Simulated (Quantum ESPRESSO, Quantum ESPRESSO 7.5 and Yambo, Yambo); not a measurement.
**BeTe (F-43m): G0W0 with and without spin-orbit coupling**

Wanted: the effect of spin-orbit coupling on the quasiparticle gap of BeTe (F-43m).

Main program and level: Quantum ESPRESSO 7.5 and Yambo 5.3.0; PBE and many-body steps on it, plane waves.

**The experiments to reproduce.**

- Gap 2.7 eV: absolute (indirect, Gamma to X) gap; bulk crystal (quoted from earlier experiment) (quoted in “The band structure of BeTe - a combined experimental and theoretical study”, 1997, arxiv:cond-mat/9712266).

- Gap 2.8 eV: absolute (indirect, Gamma to X) gap, second literature value; film (quoted from earlier experiment) (quoted in “The band structure of BeTe - a combined experimental and theoretical study”, 1997, arxiv:cond-mat/9712266).

This is a report of a sequence of runs, with most program output left out.

### 1. Set-up

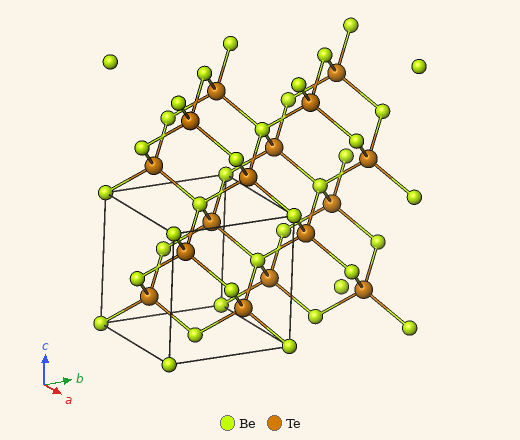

Start, viewed slightly off an axis; beryllium green, tellurium orange. 1×2×2 cells are drawn. This picture shows the conventional cell, with its axes. Bonds to atoms that aren't drawn are left out. Some periodic images of atoms are drawn too.

The cell and positions are those that the Materials Project relaxed with its own functionals (PBE, PBE+U or r2SCAN), kept fixed. Spin-orbit coupling is left out unless a step names it.

### 2. Empty states on the mesh, 4×4×4 mesh, 180 bands

This step: Quantum ESPRESSO 7.5; DFT, PBE, plane waves, norm-conserving pseudopotentials.

The sums over transitions need many empty states on a uniform mesh; this step solves for them.

Input file pw.in:

```
&control
  calculation = 'nscf'
  prefix = 'x'
  outdir = 'o'
  pseudo_dir = 'pseudo'
/
&system
  ibrav = 0
  nat = 2
  ntyp = 2
  ecutwfc = 88.0
  nbnd = 180
  force_symmorphic = .true.
/
&electrons
  conv_thr = 1e-9
  electron_maxstep = 80
  diago_full_acc = .true.
  diago_thr_init = 5e-6
/
ATOMIC_SPECIES
  Be 9.012 Be.upf
  Te 127.6 Te.upf
CELL_PARAMETERS angstrom
  -0.0000000000 2.8314587876 2.8314587876
  2.8314587876 0.0000000000 2.8314587876
  2.8314587876 2.8314587876 0.0000000000
ATOMIC_POSITIONS crystal
  Be 0.0000000000 0.0000000000 0.0000000000
  Te 0.7500000000 0.7500000000 0.7500000000
K_POINTS automatic
  4 4 4 0 0 0
```

Launch:

```sh
$ OMP_NUM_THREADS=1 mpirun -n 4 pw.x -nk 4 -in pw.in > pw.out
```

Elapsed: 14 s, on 4 MPI ranks of Arm Neoverse V2, shared host; peak memory 0.46 GiB; 55 s of CPU time.

This step gave:

- gap: 2.027 eV
- k of the valence top: 0, 0, 0
- k of the conduction bottom: 0, -0.5, -0.5
- least direct gap: 3.645 eV
- k points computed: 8
- lowest point of the top converged band, above the valence top: 120.9357 eV

On this mesh the gap is 2.027 eV.

The density comes from a self-consistent run that is not shown.

### 3. Conversion and set-up

This step: Yambo 5.3.0; conversion and set-up on PBE, plane waves, norm-conserving pseudopotentials.

The states are converted to the many-body program's format and the q mesh is built.

Launch:

```sh
$ (cd o/x.save; p2y > p2y.log; mv SAVE ../..); yambo > setup.log
```

### 4. Scalar-relativistic

Now the one-shot GW correction: screening in the RPA, then the self-energy of the levels asked for.

This step: G0W0 on PBE, plane waves, norm-conserving pseudopotentials.

Input file gw1.in:

```
HF_and_locXC
gw0
dyson
ppa
em1d
rim_cut
RandQpts= 1000000
RandGvec= 1 RL
EXXRLvcs= 88 Ry
VXCRLvcs= 352 Ry
Chimod= "HARTREE"
% BndsRnXp
 1 | 180 |
%
NGsBlkXp= 17 Ry
% LongDrXp
 1 | 1 | 1 |
%
% GbndRnge
 1 | 180 |
%
DysSolver= "n"
ExtendOut
PPAPntXp= 27.21138 eV
% QPkrange
 1 | 1 | 13 | 16 |
 7 | 7 | 13 | 16 |
%
```

Launch:

```sh
$ OMP_NUM_THREADS=1 mpirun -n 4 yambo -F gw1.in -J gw1 -C gw1 > gw1.log
```

Numbers from this step:

```
G0W0 gap on the points computed              : 2.868 eV
starting gap on the mesh                     : 2.027 eV
k of the valence top                         : 0, 0, 0
k of the conduction bottom                   : 0, -0.5, -0.5
least direct G0W0 gap on the computed points : 4.727 eV
Z at the valence top                         : 0.8047
Z at the conduction bottom                   : 0.8172
```

The gap on the mesh goes from 2.03 eV to 2.87 eV, a correction of +0.84 eV.

### 5. Empty states on the mesh, 4×4×4 mesh, 360 bands

This step: Quantum ESPRESSO 7.5; DFT, PBE with spin-orbit coupling, plane waves, norm-conserving pseudopotentials.

Edit pw.in of step 2 so:

```diff
@@ -11,4 +11,6 @@
   ecutwfc = 88.0
-  nbnd = 180
+  nbnd = 360
   force_symmorphic = .true.
+  noncolin = .true.
+  lspinorb = .true.
 /
```

Launch:

```sh
$ OMP_NUM_THREADS=1 mpirun -n 4 pw.x -nk 4 -in pw.in > pw.out
```

Elapsed: 74 s, on 4 MPI ranks; peak memory 1.3 GiB.

This step gave:

```yaml
gap: 1.734 eV
k_of_the_valence_top: 0, 0, 0
k_of_the_conduction_bottom: 0, -0.5, -0.5
least_direct_gap: 3.320 eV
k_points_computed: 8
lowest_point_of_the_top_converged_band_above_the_valence_top: 121.5123 eV
```

On this mesh the gap is 1.734 eV.

The density comes from a self-consistent run that is not shown, made with spin-orbit coupling and fully relativistic files.

### 6. Conversion and set-up

This step: Yambo 5.3.0; conversion and set-up on PBE with spin-orbit coupling, plane waves, norm-conserving pseudopotentials.

Launch:

```sh
$ (cd o/x.save; p2y > p2y.log; mv SAVE ../..); yambo > setup.log
```

### 7. With spin-orbit coupling

This step: G0W0 on PBE with spin-orbit coupling, plane waves, norm-conserving pseudopotentials.

Input file gw4.in:

```
HF_and_locXC
gw0
dyson
ppa
em1d
rim_cut
RandQpts= 1000000
RandGvec= 1 RL
EXXRLvcs= 88 Ry
VXCRLvcs= 352 Ry
Chimod= "HARTREE"
% BndsRnXp
 1 | 360 |
%
NGsBlkXp= 17 Ry
% LongDrXp
 1 | 1 | 1 |
%
% GbndRnge
 1 | 360 |
%
DysSolver= "n"
ExtendOut
PPAPntXp= 27.21138 eV
% QPkrange
 1 | 1 | 25 | 32 |
 7 | 7 | 25 | 32 |
%
```

Launch:

```sh
$ OMP_NUM_THREADS=2 mpirun -n 2 yambo -F gw4.in -J gw4 -C gw4 > gw4.log
```

Numbers from this step:

| Quantity | Value |
| --- | --- |
| G0W0 gap on the points computed | 2.545 eV |
| starting gap on the mesh | 1.734 eV |
| k of the valence top | 0, 0, 0 |
| k of the conduction bottom | 0, -0.5, -0.5 |
| least direct G0W0 gap on the computed points | 4.364 eV |
| Z at the valence top | 0.8059 |
| Z at the conduction bottom | 0.8168 |

Against G0W0 in Yambo (4×4×4 mesh, 180 bands, screening to 231.3 eV, Godby-Needs plasmon pole), the gap moves by −0.322 eV.

### 8. Side by side

| run | mesh | bands | screening cutoff (eV) | DFT gap (eV) | gap on the mesh (eV) | direct (eV) |
| --- | --- | --- | --- | --- | --- | --- |
| scalar-relativistic | 4×4×4 | 180 | 231.3 | 2.027 | 2.868 | 4.727 |
| with spin-orbit coupling | 4×4×4 | 360 | 231.3 | 1.734 | 2.545 | 4.364 |

### 9. Results

```json
{
  "scalar-relativistic": "2.868 eV",
  "with spin-orbit coupling": "2.545 eV",
  "known limits": "not at the basis limit; no spin-orbit coupling in some runs; coarse k mesh"
}
```

With spin-orbit coupling: −0.322 eV against scalar-relativistic, −0.293 eV of it in the start. Against experiment, by with spin-orbit coupling: the gap of 2.55 eV lies −0.15 eV from the measured 2.7 eV (indirect, quoted 1997); the gap of 2.55 eV lies −0.25 eV from the measured 2.8 eV (indirect, quoted 1997). These are gaps on the mesh, at modest bands and cutoff. The calculation has static nuclei and no excitons; a measured gap holds zero-point and thermal motion, which mostly lowers it. Bands and cutoff are finite, so the gap is not at the basis limit. The miss can reach some tenths of an eV and take either sign; the mesh is an error of its own. In the G0W0 runs levels were corrected at 2 k points alone, so a gap called «on the mesh» is the least over those, and an edge elsewhere would be missed. The 4×4×4 mesh is coarse for this cell, which bears on the long-range parts of exchange and screening.

[Paths, hosts, dates, memory and timing lines, banners, echoed tables and standing remarks are left out of the program output.]

[Logs are printed without paths, hosts, clocks, repeated set-up lines and the standing remarks that a program may print on its own settings, such as how far it seeks lower states.]

[Runs of the session that timed out or met a known fault of the program may be left out.]

[Hosts, paths, dates, database ids (printed as entryN), source tags and the programs' standing remarks are cut or masked in the printed files.]
